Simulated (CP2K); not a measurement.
# B3LYP/6-31G(d) (spherical functions) run of C3H6O (acetone)

What is the vertical ionisation energy of C3H6O (acetone) at B3LYP/6-31G* (spherical functions)? 

The calculation is run with CP2K 2026.2.

**The experiment to reproduce.**

From NIST CCCBDB, for the gas: dipole moment 2.88 D.

How close the calculation comes is told below.

**1. The system as given**

C3H6O: 10 atoms, total charge 0, spin state singlet. As SMILES, `CC(C)=O`. The shape is that of a PBE0-D4/def2-TZVP optimisation.

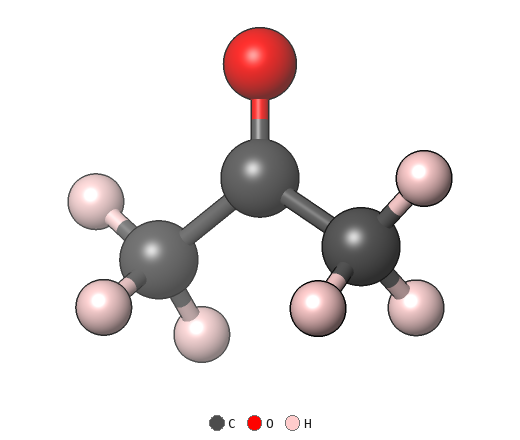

The structure, seen from a chosen angle (carbon dark grey, oxygen red, hydrogen pink).

**2. A single-point energy at B3LYP/6-31G(d) (spherical functions)**

File calc.inp:

```
&global
  project_name calc
  run_type ENERGY
  print_level MEDIUM
&end global

&force_eval
  method QUICKSTEP
  &dft
    basis_set_file_name ./6_31gs.basis
    potential_file_name POTENTIAL
    charge 0
    multiplicity 1
    &qs
      method GAPW
      eps_default 1.0E-10
    &end qs
    &mgrid
      cutoff 280
      rel_cutoff 50
      ngrids 4
    &end mgrid
    &poisson
      periodic NONE
      poisson_solver MULTIPOLE
    &end poisson
    &scf
      scf_guess ATOMIC
      eps_scf 1.0E-06
      max_scf 50
      &ot ON
        minimizer DIIS
        preconditioner FULL_SINGLE_INVERSE
      &end ot
      &outer_scf
        eps_scf 1.0E-06
        max_scf 8
      &end outer_scf
    &end scf
    &xc
      &xc_functional
        &hyb_gga_xc_b3lyp
        &end hyb_gga_xc_b3lyp
      &end xc_functional
      &hf
        fraction 0.2
        &screening
          eps_schwarz 1.0E-10
          screen_on_initial_p F
        &end screening
        &interaction_potential
          potential_type COULOMB
        &end interaction_potential
        &memory
          max_memory 1050
        &end memory
      &end hf
    &end xc
    &print
      &moments
        periodic F
        reference COM
        max_moment 1
      &end moments
      &mo_cubes
        nlumo 3
        nhomo -1
        write_cube F
      &end mo_cubes
      &lowdin ON
      &end lowdin
      &hirshfeld OFF
      &end hirshfeld
    &end print
  &end dft
  &subsys
    &cell
      abc [angstrom] 10.1 10.2 10.2
      periodic NONE
    &end cell
    &coord
      C     -0.763500     0.843700    -0.605500
      C      0.498000     0.046700    -0.400600
      C      0.525100    -0.866200     0.797100
      O      1.435000     0.134800    -1.154100
      H     -1.637300     0.186500    -0.611300
      H     -0.898500     1.540800     0.227000
      H     -0.707800     1.399400    -1.539600
      H     -0.233900    -1.646100     0.683600
      H      1.506700    -1.325600     0.895800
      H      0.276100    -0.314000     1.707400
    &end coord
    &topology
      &center_coordinates
      &end center_coordinates
    &end topology
    &kind C
      basis_set 6-31Gs
      potential ALL
      lebedev_grid 194
      radial_grid 100
    &end kind
    &kind O
      basis_set 6-31Gs
      potential ALL
      lebedev_grid 194
      radial_grid 100
    &end kind
    &kind H
      basis_set 6-31Gs
      potential ALL
      lebedev_grid 194
      radial_grid 100
    &end kind
  &end subsys
&end force_eval
```

Run with:

```sh
$ OMP_NUM_THREADS=1 cp2k.psmp calc.inp > calc.out
```

Log:

```text
CP2K| version string:                                       CP2K version 2026.2
[...]
 GLOBAL| Method name                                                        CP2K
[...]
 GLOBAL| Run type                                                         ENERGY
[...]
 DFT| Spin restricted Kohn-Sham (RKS) calculation                            RKS
 DFT| Multiplicity                                                             1
[...]
 DFT| Charge                                                                   0
[...]
 FUNCTIONAL| HYB_GGA_XC_B3LYP:
[...]
 QS| Method:                                                                GAPW
[...]
 QS| Density cutoff [a.u.]:                                                140.0
[...]
 QS| Relative density cutoff [a.u.]:                                        25.0
[...]
                             - Atoms:                                         10
[...]
                             - Spherical basis functions:                     68
[...]
 Number of electrons:                                                         32
[...]
     1 OT DIIS     0.80E-01    2.5     0.54630675      -184.1116909261 -1.84E+02
[...]
    33 OT DIIS     0.80E-01    1.2     0.00000095      -193.1506519263 -4.97E-12
  *** SCF run converged in    33 steps ***
[...]
  Overlap energy of the core charge distribution:               0.00000733618594
  Self energy of the core charge distribution:               -168.71120383823850
  Core Hamiltonian energy:                                    -25.22234145506836
  Hartree energy:                                              59.53923104013927
  Exchange-correlation energy:                                 -9.34123957867413
  Hartree-Fock Exchange energy:                                -5.18557231790252
[...]
                     Mulliken Population Analysis
 #  Atom  Element  Kind  Atomic population                           Net charge
       1     C        1          6.528354                             -0.528354
       2     C        1          5.576208                              0.423792
       3     C        1          6.528193                             -0.528193
       4     O        2          8.389314                             -0.389314
       5     H        3          0.836132                              0.163868
       6     H        3          0.831989                              0.168011
       7     H        3          0.820783                              0.179217
       8     H        3          0.831953                              0.168047
       9     H        3          0.820838                              0.179162
      10     H        3          0.836237                              0.163763
 # Total charge                             32.000000                  0.000000
[...]
  Dipole moment [Debye]
    X= -0.2170280E+01 Y= -0.2031434E+00 Z=  0.1745789E+01  Total=      2.7926979
[...]
 HOMO - LUMO gap [eV] :    6.410247
 ENERGY| Total FORCE_EVAL ( QS ) energy [hartree]           -193.150651926343272
[...]
```

Run time: 2.7 min. Hardware: 1 thread of Arm Neoverse V2, shared host; peak memory 0.62 GiB.

**3. The doublet cation at the same level**

File gas.inp:

```
&GLOBAL
  PROJECT_NAME gas
  RUN_TYPE ENERGY
  PRINT_LEVEL MEDIUM
&END GLOBAL

&FORCE_EVAL
  METHOD QUICKSTEP
  &DFT
    BASIS_SET_FILE_NAME ./6_31gs.basis
    POTENTIAL_FILE_NAME POTENTIAL
    CHARGE 1
    MULTIPLICITY 2
    UNRESTRICTED_KOHN_SHAM T
    &QS
      METHOD GAPW
      EPS_DEFAULT 1.0E-10
    &END QS
    ! plane-wave cutoff in Ry
    &MGRID
      CUTOFF 280
      REL_CUTOFF 50
      NGRIDS 4
    &END MGRID
    &POISSON
      PERIODIC NONE
      POISSON_SOLVER MULTIPOLE
    &END POISSON
    &SCF
      SCF_GUESS ATOMIC
      EPS_SCF 1.0E-06
      MAX_SCF 40
      &OT
        MINIMIZER CG
        PRECONDITIONER FULL_ALL
      &END OT
      &OUTER_SCF
        EPS_SCF 1.0E-06
        MAX_SCF 8
      &END OUTER_SCF
    &END SCF
    ! exchange and correlation
    &XC
      &XC_FUNCTIONAL
        &HYB_GGA_XC_B3LYP
        &END HYB_GGA_XC_B3LYP
      &END XC_FUNCTIONAL
      &HF
        FRACTION 0.2
        &SCREENING
          EPS_SCHWARZ 1.0E-10
        &END SCREENING
        &MEMORY
          MAX_MEMORY 1050
        &END MEMORY
      &END HF
    &END XC
    &PRINT
      &MOMENTS
        PERIODIC F
        REFERENCE COM
        MAX_MOMENT 1
      &END MOMENTS
      &MO_CUBES
        NLUMO 3
        NHOMO -1
        WRITE_CUBE F
      &END MO_CUBES
      &LOWDIN ON
      &END LOWDIN
      &HIRSHFELD OFF
      &END HIRSHFELD
      &MO_MOLDEN ON
        NDIGITS 8
        NLUMO 3
      &END MO_MOLDEN
    &END PRINT
  &END DFT
  ! structure
  &SUBSYS
    ! box in angstrom
    &CELL
      ABC 10.1 10.2 10.2
      PERIODIC NONE
    &END CELL
    &COORD
      C     -0.763500     0.843700    -0.605500
      C      0.498000     0.046700    -0.400600
      C      0.525100    -0.866200     0.797100
      O      1.435000     0.134800    -1.154100
      H     -1.637300     0.186500    -0.611300
      H     -0.898500     1.540800     0.227000
      H     -0.707800     1.399400    -1.539600
      H     -0.233900    -1.646100     0.683600
      H      1.506700    -1.325600     0.895800
      H      0.276100    -0.314000     1.707400
    &END COORD
    &TOPOLOGY
      &CENTER_COORDINATES
      &END CENTER_COORDINATES
    &END TOPOLOGY
    &KIND C
      BASIS_SET 6-31Gs
      POTENTIAL ALL
      LEBEDEV_GRID 194
      RADIAL_GRID 100
    &END KIND
    &KIND O
      BASIS_SET 6-31Gs
      POTENTIAL ALL
      LEBEDEV_GRID 194
      RADIAL_GRID 100
    &END KIND
    &KIND H
      BASIS_SET 6-31Gs
      POTENTIAL ALL
      LEBEDEV_GRID 194
      RADIAL_GRID 100
    &END KIND
  &END SUBSYS
&END FORCE_EVAL
```

Run with:

```sh
$ OMP_NUM_THREADS=1 cp2k.psmp gas.inp > gas.out
```

Log (excerpt; [...] marks lines left out):

```text
CP2K| version string:                                       CP2K version 2026.2
[...]
 GLOBAL| Method name                                                        CP2K
[...]
 GLOBAL| Run type                                                         ENERGY
[...]
 DFT| Spin unrestricted (spin-polarized) Kohn-Sham calculation               UKS
 DFT| Multiplicity                                                             2
[...]
 DFT| Charge                                                                   1
[...]
 FUNCTIONAL| HYB_GGA_XC_B3LYP:
[...]
 QS| Method:                                                                GAPW
[...]
 QS| Density cutoff [a.u.]:                                                140.0
[...]
 QS| Relative density cutoff [a.u.]:                                        25.0
[...]
                             - Atoms:                                         10
[...]
                             - Spherical basis functions:                     68
[...]
 Number of electrons:                                                         16
[...]
     1 OT CG       0.15E+00    3.6     0.14181670      -183.2168849241 -1.83E+02
[...]
     2 OT CG       0.60E+00    2.0     0.00000048      -192.8040796725 -1.11E-09
  *** SCF run converged in     2 steps ***
[...]
  Overlap energy of the core charge distribution:               0.00000733618594
  Self energy of the core charge distribution:               -168.71120383823850
  Core Hamiltonian energy:                                    -25.71578984266144
  Hartree energy:                                              59.99811529043972
  Exchange-correlation energy:                                 -9.02935655991730
  Hartree-Fock Exchange energy:                                -5.11323070220039
[...]
                     Mulliken Population Analysis
 #  Atom  Element  Kind  Atomic population (alpha,beta) Net charge  Spin moment
       1     C        1         3.337346     3.196533    -0.533879     0.140813
       2     C        1         2.746311     2.804269     0.449420    -0.057958
       3     C        1         3.337247     3.196393    -0.533640     0.140854
       4     O        2         4.404877     3.629681    -0.034558     0.775196
[...]
  Dipole moment [Debye]
    X= -0.1927496E+01 Y= -0.1810761E+00 Z=  0.1550250E+01  Total=      2.4801829
[...]
 HOMO - LUMO gap [eV] :    4.544876
 ENERGY| Total FORCE_EVAL ( QS ) energy [hartree]           -192.804079672527820
[...]
```

It took 2.4 min on 1 thread of Arm Neoverse V2, shared host; peak memory 0.76 GiB.

**4. Results**

Level: B3LYP/6-31G* (spherical functions).

| quantity | value |
| --- | --- |
| singlet C3H6O: total energy | -193.15065 Eh |
| singlet C3H6O: dipole moment | 2.79 D |
| singlet C3H6O: HOMO energy | -6.60 eV |
| singlet C3H6O: LUMO energy | -0.19 eV |
| singlet C3H6O: HOMO–LUMO gap | 6.41 eV |
| doublet cation: total energy | -192.80408 Eh |
| doublet cation: HOMO energy (highest over α and β) | -16.26 eV |
| doublet cation: LUMO energy (lowest over α and β) | -12.23 eV |
| doublet cation: ⟨S²⟩ | 0.756 |
| vertical ionisation energy (to the doublet cation) | 9.431 eV |

In words: The vertical ionisation energy comes to 9.43 eV (217 kcal/mol). −ε(HOMO) before ionisation, 6.60 eV, is 2.83 eV below this ionisation energy. At B3LYP/6-31G*: Experiment gives 2.88 D for the dipole moment (NIST CCCBDB), so the computed value is 0.09 D (3 %) too low.
